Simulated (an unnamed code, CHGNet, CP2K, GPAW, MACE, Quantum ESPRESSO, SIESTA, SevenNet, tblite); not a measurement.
# Generalised stacking fault on (110) of BePd (80 atoms) in tblite

Aim: run generalised stacking fault on (110) of BePd (80 atoms) in tblite and see how near its forces come to a plane-wave reference.

Method: the method is named at each step, in tblite 0.8.0.

### 1. The structure

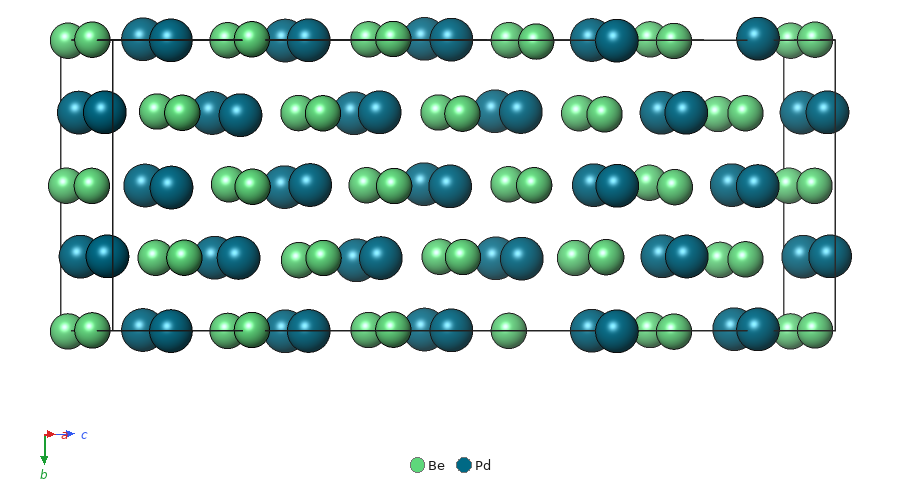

The cell as given, from the side, with the c axis across the page (beryllium green, palladium blue). Some periodic images of atoms are drawn too.

The cell holds 80 atoms: 40 Be and 40 Pd. Cell: a = 5.626 Å, b = 7.956 Å, c = 20.002 Å, α = 90.0°, β = 83.9°, γ = 90.0°. It derives from BePd (CsCl-type). CsCl-type BePd (a = 2.813 Å), cell with z along [110], 2 x 2 x 5 periods; the third cell vector is tilted by 0.750 of [001] and lengthened by 0 Å, so the cell holds one fault; displaced by a Gaussian of 0.01 Å. Then every atom was moved at random, 0.03 Å r.m.s. a Cartesian component. The structure's axis is c.

The yardstick, on the same geometry:

| Quantity | Value |
| --- | --- |
| method | Kohn-Sham DFT, PBE, SSSP efficiency 1.3.0 pseudopotentials, plane waves (Quantum ESPRESSO 7.5); sssp-pbe-1.3.0-efficiency, cutoffs 45/360 Ry, Γ point |
| r.m.s. force component | 0.3677 eV/Å |
| longest force | 1.657 eV/Å |
| pressure | 7.147 GPa |
| time | 2.4 min on 4 MPI ranks of Arm Neoverse V1, shared host |
| CPU time | 9.4 min |

### 2. GFN1-xTB

Method: GFN1-xTB tight binding, diagonalisation.

The input, run.py:

```python
import numpy as np
from ase.io import read
from tblite.ase import TBLite

atoms = read("structure.xyz")
atoms.calc = TBLite(method="GFN1-xTB", electronic_temperature=580, accuracy=1.0, max_iterations=250, mixer_damping=0.1, verbosity=1)
energy = atoms.get_potential_energy()
forces = atoms.get_forces()
print(f"energy {energy:.6f} eV")
print("forces (eV/A)")
for i, (a, f) in enumerate(zip(atoms, forces)):
    print(f"{i:4d} {a.symbol:2s} {f[0]:10.5f} {f[1]:10.5f} {f[2]:10.5f}")
stress = -atoms.get_stress(voigt=False) * 160.21766
print("stress (GPa, compression positive)")
for row in stress:
    print(" ".join(f"{x:10.4f}" for x in row))
print("charges (e)")
print(np.array2string(atoms.get_charges(), precision=4, suppress_small=True, max_line_width=110, threshold=100000))
```

The input, structure.xyz:

```xyz
80
Lattice="5.62600 0.00000 0.00000 0.00000 7.95637 0.00000 2.10975 0.00000 19.89091" Properties=species:S:1:pos:R:3 pbc="T T T"
Be 5.58505 7.94690 19.87559
Pd 1.38902 7.93656 1.96065
Be 0.67628 0.01878 0.02526
Pd 4.27701 0.00947 1.99824
Be 5.54807 3.99211 19.87122
Pd 1.43739 3.98200 2.01037
Be 2.77636 3.98781 19.86744
Pd 4.20584 4.03730 2.03265
Be 5.59144 1.99132 1.97616
Pd 1.37122 1.99776 3.92249
Be 2.80173 1.95743 1.99207
Pd 4.20538 2.05624 3.98455
Be 5.66657 7.93513 3.92627
Pd 1.38495 0.01520 5.98259
Be 2.74403 0.00501 4.00106
Pd 4.19636 0.00676 5.91615
Be 5.56964 5.95773 2.04121
Pd 1.46538 5.95749 3.96844
Be 2.78953 5.95964 1.95448
Pd 4.18855 5.96338 3.93462
Be 5.63345 4.01558 3.95610
Pd 1.40130 4.02576 5.96329
Be 2.79331 3.94938 4.02751
Pd 4.20848 3.96848 5.95514
Be 5.67989 2.00516 5.93326
Pd 1.39158 2.00453 7.93130
Be 2.83259 1.99952 5.98279
Pd 4.20411 1.97827 7.91996
Be 5.65745 7.92733 7.92772
Pd 1.41861 7.92446 9.91641
Be 2.79476 7.93743 7.97427
Pd 4.19288 7.94634 9.95281
Be 5.56999 5.96600 5.97921
Pd 1.36412 6.03029 8.00927
Be 2.84748 6.02369 5.99214
Pd 4.24347 5.96791 7.94363
Be 5.63492 3.99609 7.95716
Pd 1.36049 3.94556 9.91741
Be 2.82233 3.97429 7.91221
Pd 4.19580 4.00540 9.91721
Be 5.63016 2.01567 9.88916
Pd 1.39599 1.94883 11.91286
Be 2.81275 1.98376 9.95003
Pd 4.24184 1.97000 11.90431
Be 5.60472 0.04201 11.98268
Pd 7.05038 0.01647 13.88962
Be 2.83178 0.00406 11.93236
Pd 4.23499 7.95613 13.91270
Be 5.58362 5.94007 9.91880
Pd 1.40134 5.97484 11.93892
Be 2.83761 5.93227 9.97430
Pd 4.16854 5.98367 11.95006
Be 5.62999 3.97421 11.91963
Pd 7.03884 3.98909 13.90335
Be 2.81557 3.94819 11.92639
Pd 4.24082 3.97230 13.96819
[... 20 atom lines left out ...]
Be 5.64837 6.00173 17.89207
Pd 4.95892 5.92057 0.02486
Be 2.81308 6.01732 17.91534
Pd 2.10692 5.92941 0.00676
```

The run is started by

```
$ OMP_NUM_THREADS=1 python run.py > output.txt
```

The log of the run:

```text
------------------------------------------------------------
  cycle        total energy    energy error   density error
------------------------------------------------------------
      1     -207.7075579292  -2.0730801E+02   1.2822567E+00
      2     -206.8439145187   8.6364341E-01   1.1460996E+00
      3      1728.734291359   1.9355782E+03   2.3177078E+00
      4      728.7849618173  -9.9994933E+02   1.7507682E+00
      5      710.0431279708  -1.8741834E+01   1.7281447E+00
      6      91.99034228661  -6.1805279E+02   1.0921594E+00
      7     -58.27397611246  -1.5026432E+02   8.6897757E-01
      8     -97.32324279082  -3.9049267E+01   6.3250168E-01
      9     -191.8049346749  -9.4481692E+01   4.2228912E-01
     10     -197.1731268352  -5.3681922E+00   3.6609475E-01
     11     -159.3741691150   3.7798958E+01   4.6939733E-01
     12     -197.5727423906  -3.8198573E+01   3.4959121E-01
     13     -204.5264514165  -6.9537090E+00   2.9753370E-01
     14     -207.0312277646  -2.5047763E+00   2.8316587E-01
     15     -205.8406840503   1.1905437E+00   2.5693469E-01
     16     -207.1040017686  -1.2633177E+00   2.4790004E-01
     17     -204.5245305381   2.5794712E+00   2.4092361E-01
     18     -207.3054129390  -2.7808824E+00   2.0831063E-01
     19     -206.9087178791   3.9669506E-01   1.8469999E-01
     20     -207.3906952411  -4.8197736E-01   1.6955561E-01
     21     -207.7879971138  -3.9730187E-01   1.5301948E-01
     22     -207.9039844392  -1.1598733E-01   1.4541582E-01
     23     -208.4441264363  -5.4014200E-01   1.0652061E-01
     24     -208.8216930687  -3.7756663E-01   4.9584493E-02
[...]
42     -208.9717927284  -1.7145161E-04   1.0355894E-03
     43     -208.9718355575  -4.2829081E-05   6.1522299E-04
     44     -208.9718398822  -4.3247545E-06   4.0592784E-04
     45     -208.9718479816  -8.0993883E-06   2.5653363E-04
     46     -208.9718507023  -2.7206906E-06   1.9993757E-04
     47     -208.9718520401  -1.3378106E-06   9.4911165E-05
     48     -208.9718522199  -1.7981250E-07   6.1128683E-05
     49     -208.9718523033  -8.3365478E-08   1.4474646E-05
------------------------------------------------------------
energy -5686.413741 eV
forces (eV/A)
   0 Be   -0.31350   -0.07125   -1.14645
   1 Pd    0.69697   -0.14439    1.40361
   2 Be   -0.93190   -0.07632   -2.25563
   3 Pd   -0.52722    0.18371    0.48247
   4 Be   -0.05328   -0.20626   -0.98050
   5 Pd   -0.28886   -0.28441   -0.06516
   6 Be   -0.24305   -0.23196   -1.05241
   7 Pd    0.01210   -0.39838   -0.07185
   8 Be    0.54676    0.13831    1.49693
   9 Pd    0.12619   -0.23980    0.16839
  10 Be    0.56079    0.04438    1.19488
  11 Pd    0.02172   -0.31159    0.03639
  12 Be   -0.14366    0.04970    0.35898
  13 Pd    0.09305    0.00800   -0.11729
  14 Be    0.29457    0.12896    0.01995
  15 Pd    0.14278    0.08538    0.00965
  16 Be    0.85665    0.09129    1.65200
  17 Pd   -0.40536    0.10348    0.31980
  18 Be    0.86512    0.26594    2.23273
  19 Pd    0.14852    0.29779    0.39588
  20 Be    0.04216   -0.02860    0.22590
  21 Pd    0.00751    0.15937    0.13690
  22 Be    0.00132    0.08423    0.09020
  23 Pd    0.12332    0.05235    0.15858
[...]
72 Be    0.10926   -0.16761   -0.35370
  73 Pd   -0.27233    0.13419   -0.68259
  74 Be   -0.04086   -0.16492   -0.09992
  75 Pd    0.03206    0.18873   -0.29794
  76 Be   -0.16378   -0.09515   -0.04104
  77 Pd   -0.43142    0.24011   -1.03707
  78 Be   -0.12881   -0.42620   -0.21612
  79 Pd   -0.18679    0.13687   -1.60244
stress (GPa, compression positive)
   38.2895    -0.0231     1.2001
   -0.0231    11.6784     0.2046
    1.2001     0.2046    16.6749
charges (e)
[ 0.3968 -0.4016  0.4181 -0.4037  0.4013 -0.3896  0.4064 -0.389   0.4025 -0.4124  0.4022 -0.4033  0.3983
 -0.4078  0.398  -0.407   0.4084 -0.4053  0.4159 -0.3961  0.4022 -0.411   0.4164 -0.3968  0.4053 -0.3949
  0.3978 -0.3963  0.3982 -0.3767  0.3964 -0.3866  0.3956 -0.3916  0.3944 -0.4057  0.393  -0.4024  0.3911
 -0.4033  0.3975 -0.3979  0.3929 -0.4024  0.4049 -0.3936  0.3988 -0.3986  0.3992 -0.3956  0.3973 -0.398
  0.3917 -0.3956  0.3811 -0.3971  0.3957 -0.4055  0.3942 -0.4062  0.3876 -0.4187  0.4013 -0.4131  0.3937
 -0.3912  0.3998 -0.3935  0.4073 -0.4078  0.4103 -0.4036  0.3925 -0.4045  0.4029 -0.3971  0.3951 -0.3965
  0.411  -0.3951]
```

Hardware: 1 thread of Arm Neoverse V1, shared host.

Banners, paths, timers and routine set-up lines are dropped from the logs unmarked, and long logs keep their key lines alone; longer cuts are marked.

Numbers from this run, and their distance from the reference:

```
r.m.s. force component                  : 0.4104 eV/Å
r.m.s. difference of force components   : 210.8 meV/Å
longest difference of force vectors     : 1133 meV/Å
force difference over r.m.s. force      : 57.33 %
slope of forces against the reference's : 0.9587
correlation of force components         : 0.8588
pressure                                : 22.21 GPa
pressure difference                     : 15.07 GPa
```

Length of the force difference by element (eV/Å):

| element | atoms | mean | most |
| --- | --- | --- | --- |
| Be | 40 | 0.20 | 0.85 |
| Pd | 40 | 0.34 | 1.1 |

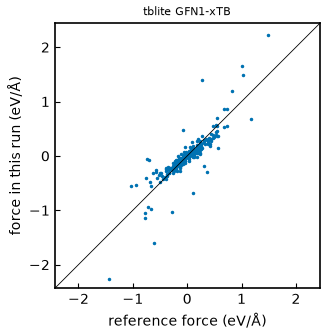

Force components against those of the reference; the line marks equality.

A closer look about Pd80, which has 13 bonded neighbours where the commonest count for Pd is 14: 15 atoms, nearest first, numbered in the order of the input, with positions taken from that point.

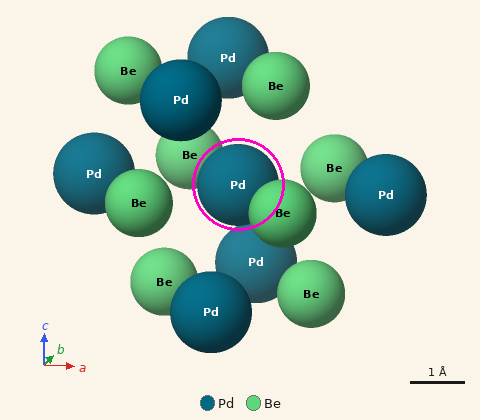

The atoms of the table, within 3.0 Å (arrows a, b, c point along x, y, z); some may hide others; the central atom is ringed.

| atom | x | y | z | distance (Å) | bonds | Mulliken charge (e) | Fx | Fy | Fz (eV/Å) |
| --- | --- | --- | --- | --- | --- | --- | --- | --- | --- |
| Pd80 | 0.00 | 0.00 | 0.00 | 0.00 | 13 | -0.40 | -0.19 | 0.14 | -1.60 |
| Be19 | 0.68 | 0.03 | 1.95 | 2.06 | 13 | 0.42 | 0.87 | 0.27 | 2.23 |
| Be5 | 1.33 | -1.94 | -0.03 | 2.35 | 13 | 0.40 | -0.05 | -0.21 | -0.98 |
| Be7 | -1.44 | -1.94 | -0.03 | 2.42 | 13 | 0.41 | -0.24 | -0.23 | -1.05 |
| Be79 | -1.40 | 0.09 | -1.98 | 2.43 | 14 | 0.41 | -0.13 | -0.43 | -0.22 |
| Be1 | 1.37 | 2.02 | -0.02 | 2.44 | 13 | 0.40 | -0.31 | -0.07 | -1.15 |
| Be77 | 1.43 | 0.07 | -2.01 | 2.47 | 14 | 0.40 | -0.16 | -0.10 | -0.04 |
| Be3 | -1.43 | 2.05 | 0.02 | 2.50 | 13 | 0.42 | -0.93 | -0.08 | -2.26 |
| Pd64 | -0.10 | 1.99 | -1.93 | 2.77 | 14 | -0.41 | 0.69 | 0.33 | -0.34 |
| Pd78 | -2.77 | -0.01 | 0.02 | 2.77 | 13 | -0.40 | -0.43 | 0.24 | -1.04 |
| Pd72 | 0.00 | -1.96 | -2.02 | 2.81 | 14 | -0.40 | -0.01 | 0.02 | 0.18 |
| Pd78 | 2.85 | -0.01 | 0.02 | 2.85 | 13 | -0.40 | -0.43 | 0.24 | -1.04 |
| Pd6 | -0.67 | -1.95 | 2.00 | 2.87 | 13 | -0.39 | -0.29 | -0.28 | -0.07 |
| Pd2 | -0.72 | 2.01 | 1.95 | 2.89 | 13 | -0.40 | 0.70 | -0.14 | 1.40 |
| Be17 | -2.16 | 0.03 | 2.03 | 2.97 | 13 | 0.41 | 0.86 | 0.09 | 1.65 |

Atoms are counted from 1 here, from 0 in the log.

Forces lie 57 % from the reference's.

### 3. Outcome

| Item | Value |
| --- | --- |
| force difference from the reference | tblite GFN1-xTB, 57 % |

Tight binding differs by 57 % (tblite GFN1-xTB); it is another model, with fitted parameters of its own, and the xTB methods hold dispersion. Its pressure misses by +15.1 GPa. Periodic xTB results under one method name differ between programs and library versions. The reference's pressure holds the uncorrected Pulay stress of its 45 Ry basis, so small pressure differences, and their order, may be the reference's own error. The cell is under 6 Å thick along one periodic direction, so every atom has periodic images of itself close by, which move with it and show among its neighbours and in g(r). The reference's stress is far from hydrostatic: its diagonal is 16.3, 0.2, 4.9 GPa, compression counted positive. The host structure and its lattice constant were typed by rule, without a check against the phase diagram. The reference's pressure of 7.1 GPa says that the cell would expand at this level of theory. The electronic-structure runs sample only Γ, in a cell whose shortest periodic width is 6 Å, which is coarse for a cell with partly filled levels.

[Also dropped from logs without a mark: logging warnings of Python, and SIESTA's first energy breakdown and zero terms.]

[Logs are printed without paths, hosts, clocks, repeated set-up lines and the standing remarks that a program may print on its own settings, such as how far it seeks lower states.]

[Hosts, paths, dates, database ids (printed as entryN), source tags and the programs' standing remarks are cut or masked in the printed files.]
